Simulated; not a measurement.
# NaAs (triplet): correlated methods under varied settings

What do other methods and options give for NaAs (triplet) at this geometry, and how long do they take?

Computed with an electronic-structure code, Gaussian basis. Level: the settings change from run to run.

25 further runs of the same task are left out: 11 for a known fault of the program, 5 that didn't finish, 9 set aside as unsound or not needed. Runs told in other sessions of the task aren't counted.

### Step 1. The system

The geometry is a PBE0/def2-TZVP stationary point (not a proven minimum). No spin-orbit coupling is included. The filled d shell of As may be among the frozen orbitals whatever the setting's name suggests.

2 atoms, charge 0, spin multiplicity 3.

Atoms are counted from 1 here; the program's logs count them from 0.

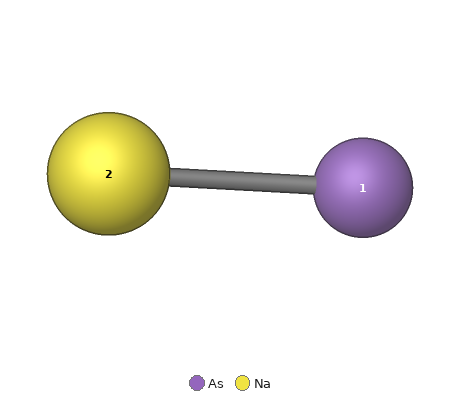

The structure; arsenic purple, sodium yellow; atoms are numbered from 1 in the order of the file.

### Step 2. MRCISD+Q(4,4)/cc-pVDZ

in.yaml reads:

```yaml
crystal:
  periodic: [false, false, false]
  atoms:
    - {symbol: As, position_ang: [0.000000, 0.000000, 0.000000]}
    - {symbol: Na, position_ang: [0.000000, 0.000000, 2.734300]}
basis:
  gaussian: {orbitals: cc-pVDZ}
magnetization: {spin_polarized: false, initial_magnetization: 2}
hamiltonian: {pseudopotentials: {relativity: none}}
correlation: {method: fic_mrcisd_q, electrons: outside_noble_gas, active_space: {window: {electrons: 4, orbitals: 4}}}
```

The run is started by

```console
$ dft run in.yaml --threads 1 --pin off --events-out ev --progress --plain --max-ram 2393MiB
```

Output:

```text
Functional definition: HF
  name "HF"
  cite "Fock, Z. Phys. 61, 126 (1930) doi:10.1007/BF01340294"
  parent pbe
  exchange = exact_x
  correlation = 0
496 factors; integrals over basis functions are off by at most 3.1e-4 eV
mean field evaluation 1: about -65198.9196 eV, gradient 5.2e0 eV
mean field evaluation 2: about -65198.9298 eV, gradient 5.2e0 eV
mean field evaluation 4: about -65199.0778 eV, gradient 6.0e-1 eV
mean field evaluation 8: about -65199.0810 eV, gradient 1.7e-3 eV
mean field evaluation 16: about -65198.3755 eV, gradient 1.2e-3 eV
mean field evaluation 32: about -65199.0212 eV, gradient 6.7e-1 eV
mean field -65199.08102940 eV, -2396.0220343060 hartree, gradient 1.4e-6 eV, S^2 2.000000; 7 other end points of the search recorded, 0 dependent functions left out
reference -65199.08102940 eV, -2396.0220343060 hartree; 23, 21 occupied and 22, 24 virtual orbitals, 496 factors
state -65199.37042078 eV, -2396.0326692432 hartree
contracted CI cycle   1: correlation 0.00000000 eV, 0.0000000000 hartree, residual 9.64e0 eV
contracted CI cycle   2: correlation -2.19482024 eV, -0.0806581559 hartree, residual 1.43e0 eV
contracted CI cycle   3: correlation -2.25106118 eV, -0.0827249725 hartree, residual 3.15e-1 eV
contracted CI cycle   4: correlation -2.25418875 eV, -0.0828399086 hartree, residual 9.40e-2 eV
contracted CI cycle   5: correlation -2.25447248 eV, -0.0828503354 hartree, residual 3.13e-2 eV
contracted CI cycle   6: correlation -2.25450500 eV, -0.0828515306 hartree, residual 1.00e-2 eV
contracted CI cycle   7: correlation -2.25450831 eV, -0.0828516522 hartree, residual 3.26e-3 eV
contracted CI cycle   8: correlation -2.25450867 eV, -0.0828516653 hartree, residual 1.18e-3 eV
contracted CI cycle   9: correlation -2.25450871 eV, -0.0828516670 hartree, residual 3.57e-4 eV
state -65199.37042078 eV, -2396.0326692432 hartree; corrected -65201.76597018 eV, -2396.1207040597 hartree
Total energy: -65201.76597018 eV, -2396.1207040597 hartree
```

Wall time 2.2 s (1 thread of AMD EPYC 7B13, shared host).

From the report: 10 determinants; active occupations 1.92, 1.00, 1.00, 0.08.

### Step 3. CCSD(T) on ROHF/cc-pVDZ

in.yaml reads:

```yaml
crystal:
  periodic: [false, false, false]
  atoms:
    - {symbol: As, position_ang: [0.000000, 0.000000, 0.000000]}
    - {symbol: Na, position_ang: [0.000000, 0.000000, 2.734300]}
basis:
  gaussian: {orbitals: cc-pVDZ}
magnetization: {spin_polarized: false, initial_magnetization: 2}
correlation: {method: ccsd_t, electrons: all}
```

The command is unchanged.

Output:

```text
Functional definition: HF
  name "HF"
  cite "Fock, Z. Phys. 61, 126 (1930) doi:10.1007/BF01340294"
  parent pbe
  exchange = exact_x
  correlation = 0
496 factors; integrals over basis functions are off by at most 3.1e-4 eV
mean field evaluation 1: about -65198.9196 eV, gradient 5.2e0 eV
mean field evaluation 2: about -65198.9298 eV, gradient 5.2e0 eV
mean field evaluation 4: about -65199.0778 eV, gradient 6.0e-1 eV
mean field evaluation 8: about -65199.0810 eV, gradient 1.7e-3 eV
mean field evaluation 16: about -65199.0695 eV, gradient 1.4e-1 eV
mean field evaluation 32: about -65199.0770 eV, gradient 2.8e-1 eV
mean field evaluation 64: about -65198.3755 eV, gradient 2.8e-2 eV
mean field evaluation 96: about -65198.3754 eV, gradient 3.8e-2 eV
mean field evaluation 128: about -65196.2621 eV, gradient 5.2e-1 eV
mean field evaluation 160: about -65199.0766 eV, gradient 4.4e-1 eV
mean field evaluation 192: about -65196.2676 eV, gradient 3.5e-4 eV
mean field evaluation 224: about -65198.3636 eV, gradient 6.0e-2 eV
mean field -65199.08102940 eV, -2396.0220343060 hartree, gradient 1.4e-6 eV, S^2 2.000000; 9 other end points of the search recorded, 0 dependent functions left out
mean field evaluation 256: about -65197.4100 eV, gradient 2.7e-1 eV
determinant -65199.08102940 eV, -2396.0220343060 hartree, with singles and doubles -65202.33253358 eV, -2396.1415248807 hartree
determinant -65198.37547863 eV, -2395.9961057935 hartree, with singles and doubles -65201.56710798 eV, -2396.1133960087 hartree
determinant -65196.26764738 eV, -2395.9186444238 hartree, with singles and doubles -65199.32710993 eV, -2396.0310775986 hartree
determinant -65195.87573860 eV, -2395.9042420416 hartree, with singles and doubles -65198.99595553 eV, -2396.0189078991 hartree
reference -65199.08102940 eV, -2396.0220343060 hartree; 23, 21 occupied and 22, 24 virtual orbitals, 496 factors
second order -2.77459335 eV of doubles, -0.07216217 eV of singles
cycle   1  -3.24578117 eV  change   -5.1e-2 eV  update   1.7e-2
cycle   2  -3.25075220 eV  change   -5.0e-3 eV  update   6.5e-3
cycle   3  -3.25162533 eV  change   -8.7e-4 eV  update   4.0e-3
cycle   4  -3.25234051 eV  change   -7.2e-4 eV  update   1.5e-3
cycle   5  -3.25278377 eV  change   -4.4e-4 eV  update   7.1e-4
cycle   6  -3.25310450 eV  change   -3.2e-4 eV  update   3.6e-4
cycle   7  -3.25328473 eV  change   -1.8e-4 eV  update   1.7e-4
cycle   8  -3.25331783 eV  change   -3.3e-5 eV  update   6.2e-5
cycle   9  -3.25331827 eV  change   -4.4e-7 eV  update   2.4e-5
perturbative correction -0.10094786 eV, -0.0037097654 hartree
Total energy: -65202.43529553 eV, -2396.1453013126 hartree
```

Wall time 10 s (1 thread of AMD EPYC 7B13, shared host).

From the report: correlation -3.3543 eV; T1 0.016; largest double amplitude 0.05.

### Step 4. BCCD(T) on UHF/pcseg-2

in.yaml reads:

```yaml
crystal:
  periodic: [false, false, false]
  atoms:
    - {symbol: As, position_ang: [0.000000, 0.000000, 0.000000]}
    - {symbol: Na, position_ang: [0.000000, 0.000000, 2.734300]}
basis:
  gaussian: {orbitals: pcseg-2}
magnetization: {spin_polarized: true, initial_magnetization: 2}
correlation: {method: bccd_t, electrons: outside_noble_gas}
accuracy: high
```

Same command.

Output:

```text
Functional definition: HF
  name "HF"
  cite "Fock, Z. Phys. 61, 126 (1930) doi:10.1007/BF01340294"
  parent pbe
  exchange = exact_x
  correlation = 0
850 factors; integrals over basis functions are off by at most 4.1e-9 eV
mean field evaluation 1: about -65199.9585 eV, gradient 6.4e0 eV
mean field evaluation 2: about -65199.9783 eV, gradient 6.4e0 eV
mean field evaluation 4: about -65200.3080 eV, gradient 8.8e-1 eV
mean field evaluation 8: about -65200.3182 eV, gradient 8.3e-3 eV
mean field evaluation 16: about -65200.3182 eV, gradient 1.6e-8 eV
mean field evaluation 32: about -65198.5369 eV, gradient 2.7e-4 eV
mean field evaluation 64: about -65200.1194 eV, gradient 1.0e0 eV
mean field evaluation 96: about -65200.3065 eV, gradient 2.8e-1 eV
mean field evaluation 128: about -65198.5369 eV, gradient 2.1e-2 eV
mean field evaluation 160: about -65199.6417 eV, gradient 3.1e-4 eV
mean field evaluation 192: about -65197.0717 eV, gradient 3.6e-2 eV
mean field evaluation 224: about -65196.7413 eV, gradient 7.7e-1 eV
mean field evaluation 256: about -65197.4313 eV, gradient 5.3e-2 eV
mean field evaluation 288: about -65195.5920 eV, gradient 2.9e0 eV
mean field evaluation 320: about -65195.3602 eV, gradient 9.8e-1 eV
mean field evaluation 352: about -65199.6363 eV, gradient 4.2e-1 eV
mean field evaluation 384: about -65198.7994 eV, gradient 4.8e0 eV
mean field evaluation 416: about -65198.2998 eV, gradient 2.6e0 eV
mean field evaluation 448: about -65197.1975 eV, gradient 5.2e-1 eV
mean field evaluation 480: about -65197.4313 eV, gradient 1.1e-2 eV
mean field evaluation 512: about -65197.0717 eV, gradient 2.8e-4 eV
mean field evaluation 544: about -65195.5748 eV, gradient 7.4e0 eV
mean field evaluation 576: about -65200.0229 eV, gradient 9.4e-1 eV
mean field evaluation 608: about -65200.3176 eV, gradient 6.2e-2 eV
mean field evaluation 640: about -65200.1854 eV, gradient 7.1e-1 eV
mean field evaluation 672: about -65199.6403 eV, gradient 1.4e-1 eV
mean field evaluation 704: about -65196.8770 eV, gradient 9.6e-3 eV
mean field evaluation 736: about -65193.1906 eV, gradient 1.5e1 eV
mean field -65200.31817527 eV, -2396.0674985782 hartree, gradient 1.6e-8 eV, S^2 2.044202; 18 other end points of the search recorded, 0 dependent functions left out
determinant -65200.31817527 eV, -2396.0674985782 hartree, with singles and doubles -65203.41070689 eV, -2396.1811470190 hartree
determinant -65199.64174490 eV, -2396.0426402208 hartree, with singles and doubles -65202.74179698 eV, -2396.1565650332 hartree
determinant -65198.66241036 eV, -2396.0066503401 hartree, with singles and doubles -65201.41016601 eV, -2396.1076284978 hartree
determinant -65198.53687822 eV, -2396.0020371190 hartree, with singles and doubles -65201.01901982 eV, -2396.0932541403 hartree
determinant -65197.43129495 eV, -2395.9614076831 hartree, with singles and doubles -65200.31755883 eV, -2396.0674759245 hartree
determinant -65197.19164494 eV, -2395.9526007079 hartree, with singles and doubles -65199.82070153 eV, -2396.0492167555 hartree
determinant -65197.07168579 eV, -2395.9481922903 hartree, with singles and doubles -65200.00951370 eV, -2396.0561554747 hartree
determinant -65196.87700191 eV, -2395.9410377897 hartree, with singles and doubles -65199.28443025 eV, -2396.0295091493 hartree
19 core orbitals not correlated: weight in the atoms' cores, before any rotation towards them, 1.000 or more for the frozen orbitals, at most 0.000 for the correlated occupied ones
reference -65200.31817527 eV, -2396.0674985782 hartree; 4, 2 occupied and 39, 41 virtual orbitals, 850 factors
second order -2.59547464 eV of doubles, -0.00000000 eV of singles
cycle   1  -3.07645484 eV  change   -7.9e-2 eV  update   1.5e-2
cycle   2  -3.07985933 eV  change   -3.4e-3 eV  update   4.6e-3
cycle   3  -3.08033811 eV  change   -4.8e-4 eV  update   2.2e-3
cycle   4  -3.08057056 eV  change   -2.3e-4 eV  update   1.2e-3
cycle   5  -3.08064022 eV  change   -7.0e-5 eV  update   7.7e-4
cycle   6  -3.08063948 eV  change    7.4e-7 eV  update   4.2e-4
cycle   7  -3.08060566 eV  change    3.4e-5 eV  update   1.9e-4
cycle   8  -3.08061453 eV  change   -8.9e-6 eV  update   6.1e-5
cycle   9  -3.08061834 eV  change   -3.8e-6 eV  update   2.9e-5
cycle  10  -3.08061948 eV  change   -1.1e-6 eV  update   1.4e-5
cycle  11  -3.08062235 eV  change   -2.9e-6 eV  update   7.0e-6
cycle  12  -3.08062325 eV  change   -9.0e-7 eV  update   3.2e-6
cycle  13  -3.08062378 eV  change   -5.3e-7 eV  update   1.5e-6
cycle  14  -3.08062387 eV  change   -9.3e-8 eV  update   7.4e-7
cycle  15  -3.08062381 eV  change    6.3e-8 eV  update   3.0e-7
cycle  16  -3.08062391 eV  change   -1.0e-7 eV  update   1.3e-7
cycle  17  -3.08062392 eV  change   -7.7e-9 eV  update   5.6e-8
cycle  18  -3.08062391 eV  change    2.3e-9 eV  update   3.1e-8
cycle  19  -3.08062392 eV  change   -9.2e-9 eV  update   1.9e-8
cycle  20  -3.08062386 eV  change    6.1e-8 eV  update   6.1e-8
cycle  21  -3.08062385 eV  change    8.8e-9 eV  update   2.0e-8
cycle  22  -3.08062385 eV  change    1.3e-9 eV  update   7.5e-9
cycle  23  -3.08062385 eV  change   1.3e-10 eV  update   4.0e-9
cycle  24  -3.08062385 eV  change   4.7e-10 eV  update   2.3e-9
cycle  25  -3.08062385 eV  change   2.5e-10 eV  update   1.2e-9
cycle  26  -3.08062385 eV  change  -1.0e-10 eV  update  5.2e-10
perturbative correction -0.12496828 eV, -0.0045924994 hartree
Total energy: -65203.52376740 eV, -2396.1853019161 hartree
```

It took 16 s on 1 thread of AMD EPYC 7B13, shared host.

From the report: ⟨S²⟩ of the determinant 2.044 (pure triplet: 2.00); correlation -3.2056 eV; largest double amplitude 0.04.

(Continued in part 2 of 2.)
